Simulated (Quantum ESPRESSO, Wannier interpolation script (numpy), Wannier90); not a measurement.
# FeCo: anisotropy of the anomalous Hall effect, part 2 of 2

The moments of FeCo are set along different axes. Does the Hall vector follow them, and does its size change?

Quantum ESPRESSO and Wannier90; PBE, plane waves, spinors with spin–orbit coupling; Wannier interpolation.

So far. Step 6 (Sums over the zone): On the meshes from coarse to fine the spin Hall component z:xy at 100 K reads -10, -3 and -11 (hbar/e) S/cm. The value is small, and the last step changes it by about 8. Step 7 (The state with spin–orbit coupling, Quantum ESPRESSO): The run ends ferromagnetic, in the typed pattern.

### 9. Interpolation on dense meshes

Level of this step: Wannier interpolation of PBE plane-wave DFT on spinors with spin-orbit coupling, PseudoDojo norm-conserving fully relativistic potentials; rigid bands, intrinsic parts; majority spin along the axis (Wannier interpolation script (numpy)).

The same sums are made on Wannier90's model.

The input, berry.in:

```
seed = w
model = wannier90
reduce_mesh = true
fermi_energy = 18.41455
temperature = 100
threads = 4
electrons = 17
moments = 1.658 1.658 1.658  1.052 1.052 1.052
meshes = 25 25 25  60 60 60  90 90 90
outer_window = 9.12 68.37
frozen_window = 9.12 21.41
l_leaves_out = 2 5  # p shells of the metals
broadening = 0.05
plane = -0.5 -0.5 -0.0  1 0 0  0 1 0
plane_points = 61
node_window = 0.2
node_mesh = 14
```

Run with:

```bash
$ python berry.py berry.in
```

Log:

```text
Wannier interpolation of Berry-phase quantities

 bands 74, functions 36, k-points 125 (5 5 5), neighbours 6
 states in the outer window: 64 to 73; frozen: 20 to 24
 subspace: Omega_I = 19.6681 A^2 [...]; least singular value of the projections 2.53e-01; [...]; share on the trial orbitals 0.9804
 total spread 24.2827 A^2
   n      centre (A)                     spread (A^2)
   1    1.4425    0.8332    1.4353     0.7886
   2    1.4334    1.4181    2.0434     0.7978
   3    1.4306    1.4244    0.8319     0.7897
   4    1.4315    1.4245    0.8132     0.7973
   5    0.8303    1.4203    1.4292     0.7906
   6    0.8080    1.4157    1.4296     0.8017
[...]
sums are averaged over 12 operations of the point group (6 with time reversal)
 Fermi level of the model for 17 electrons at 100 K: 18.4156 eV (+1 meV from the typed one)
 model ready after 15 s

 anomalous Hall conductivity at the Fermi level (S/cm)
   mesh            T = 0: yz          zx          xy    |  T: yz          zx          xy       seconds   points summed
   25   25   25       -184.8      -184.8      -184.8  |      -162.5      -162.5      -162.5      11.0     15625
   60   60   60       -134.1      -134.1      -134.1  |      -148.5      -148.5      -148.5      17.6     23625
   90   90   90       -146.6      -146.6      -146.6  |      -170.1      -170.1      -170.1      49.7     72500
 mesh 25 25 25: spin Hall z:xy x:yz y:zx     461.5     461.5     461.5; orbital    1651.0    1651.0    1651.0; Nernst  -0.022  -0.022  -0.022
 mesh 60 60 60: spin Hall z:xy x:yz y:zx     331.7     331.7     331.7; orbital    1669.1    1669.1    1669.1; Nernst   0.029   0.029   0.029
 mesh 90 90 90: spin Hall z:xy x:yz y:zx     381.8     381.8     381.8; orbital    1647.4    1647.4    1647.4; Nernst   0.117   0.117   0.117
 largest part removed by the averaging on the shifted mesh 25 25 25 (noise of model and mesh): ahc 18, shc 220, ohc 84

 at the Fermi level, T = 100 K: states below 17.000, density of states 1.262 /eV a cell
 anomalous Nernst conductivity yz zx xy (A/(m K)):     0.117     0.117     0.117
 plasma energies xx yy zz (eV):    6.441    6.441    6.441
 spin moment of the model (muB):    2.671    2.671    2.671
 orbital moment about the atoms (muB):   0.0845   0.0845   0.0845
 spin Hall conductivity ((hbar/e) S/cm); rows current, columns field
   x         0.0     -177.0      177.0
           209.8       32.5      381.8
          -209.8     -381.8      -32.5
   y       -32.5     -209.8     -381.8
           177.0        0.0     -177.0
           381.8      209.8       32.5
   z        32.5      381.8      209.8
          -381.8      -32.5     -209.8
          -177.0      177.0        0.0
 orbital (atom-centred) Hall conductivity ((hbar/e) S/cm); rows current, columns field
   x         0.0       -8.9        8.9
            -1.8        0.6     1647.4
             1.8    -1647.4       -0.6
   y        -0.6        1.8    -1647.4
             8.9        0.0       -8.9
          1647.4       -1.8        0.6
   z         0.6     1647.4       -1.8
         -1647.4       -0.6        1.8
            -8.9        8.9        0.0
[...]
curvature map on 61 x 61 points: largest |Omega| x y z (A^2)      109.1       79.4       23.8

 touching points of neighbouring bands within 0.2 eV: 12 found (6 s; the search isn't exhaustive)
    k (fractional)              lower band  E-EF (eV)  Chern number
  -0.1004  -0.3145   0.0003       19       0.192 line or unresolved
  -0.1003   0.0003  -0.3132       19       0.194 line or unresolved
  -0.3106   0.0001  -0.1024       19       0.199 line or unresolved
   0.0001  -0.3112  -0.1028       19       0.198 line or unresolved
  -0.0002  -0.1014  -0.3115       19       0.197 line or unresolved
  -0.3111  -0.1002  -0.0008       19       0.197 line or unresolved
   0.0103  -0.0096   0.4380       20      -0.168       +1
   0.4378  -0.0097   0.0103       20      -0.168       +1
  -0.0098   0.4377   0.0105       20      -0.167       +1
   0.0595   0.0604   0.3594       19       0.103 line or unresolved
   0.0609   0.3593   0.0611       19       0.107 line or unresolved
   0.3580   0.0625   0.0615       19       0.111 line or unresolved

 done after 104 s
```

Run time: 1.7 min. Hardware: 4 threads of Intel Xeon 6975P-C (Granite Rapids), shared host; peak memory 0.6 GiB.

The model follows the run's bands within 1.5 eV of the Fermi energy to 20 meV r.m.s. and 163 meV at worst, inside the 50 and 400 meV that were set as limits.

On the meshes from coarse to fine the Hall conductivity along the spin axis at 100 K reads -281, -257 and -295 S/cm. The last step changes it by about 13 %, so the sum is not converged.

T = 100 K, mesh [90, 90, 90]. Table of anomalous Hall conductivity, yz = zx = xy by shift of the Fermi energy, zero at the neutral filling:

| shift of the Fermi energy (eV) | anomalous Hall conductivity, yz = zx = xy (S/cm) |
| --- | --- |
| -1.4 | -24.0 |
| -1.2 | -451 |
| -1.0 | -390 |
| -0.8 | -122 |
| -0.6 | -101 |
| -0.4 | -64.5 |
| -0.2 | -170 |
| 0.0 | -170 |
| 0.2 | 40.5 |
| 0.4 | -327 |
| 0.6 | -292 |
| 0.8 | -342 |
| 1.0 | -161 |
| 1.2 | -138 |
| 1.4 | -16.5 |

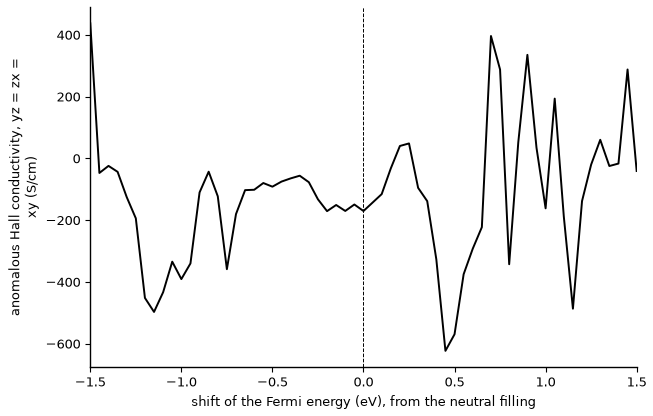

Anomalous Hall conductivity, yz = zx = xy against shift of the Fermi energy.

### 10. The runs together

| run | Hall conductivity along the spin axis (S/cm) | miss along the path near the Fermi energy, r.m.s. (eV) | Hall vector (S/cm) |
| --- | --- | --- | --- |
| spin along (0.00, 0.00, 1.00) | -231 | 0.0212 | (0, 0, -231) |
| spin along (0.58, 0.58, 0.58) | -295 | 0.0204 | (-170, -170, -170) |

### 11. Results

| Quantity | Value |
| --- | --- |
| Hall conductivity along the spin axis, spin along (0.00, 0.00, 1.00) | -231 S/cm, in doubt |
| Hall conductivity along the spin axis, spin along (0.58, 0.58, 0.58) | -295 S/cm, in doubt |

In words: The part along the spin axis is -231 and -295 S/cm for the axes in turn; the spread, 64, is no larger than the last mesh step of the sums (64), so no anisotropy is resolved. In doubt for spin along (0.00, 0.00, 1.00): the Hall value (not converged in the mesh) and the spin Hall value (on the coarsest mesh the averaging over the point group removed a part that isn't small against it). In doubt for spin along (0.58, 0.58, 0.58): the Hall value (not converged in the mesh). The free energies of the axes agree within 0.05 meV a cell, too close to name an easy axis. Only the intrinsic part is computed; wherever there are carriers, scattering adds side-jump and skew parts of either sign. The typed magnetic state was kept; it was not shown to be the lowest, and a real sample may order otherwise.

[Logs and program files are shortened in this print: banners, set-up blocks, solver, clock and traceback lines can be left out without a mark of their own.]

[Logs are printed without paths, hosts, clocks, repeated set-up lines and the standing remarks that a program may print on its own settings, such as how far it seeks lower states.]

[Hosts, paths, dates, database ids (printed as entryN), source tags and the programs' standing remarks are cut or masked in the printed files.]

[Where a cell is said to come from a database of computed structures, the database is the Materials Project.]

[Lattice constants of own cells that a recipe calls measured were typed without a cited source.]

[This study's Quantum ESPRESSO runs used version 7.5.]
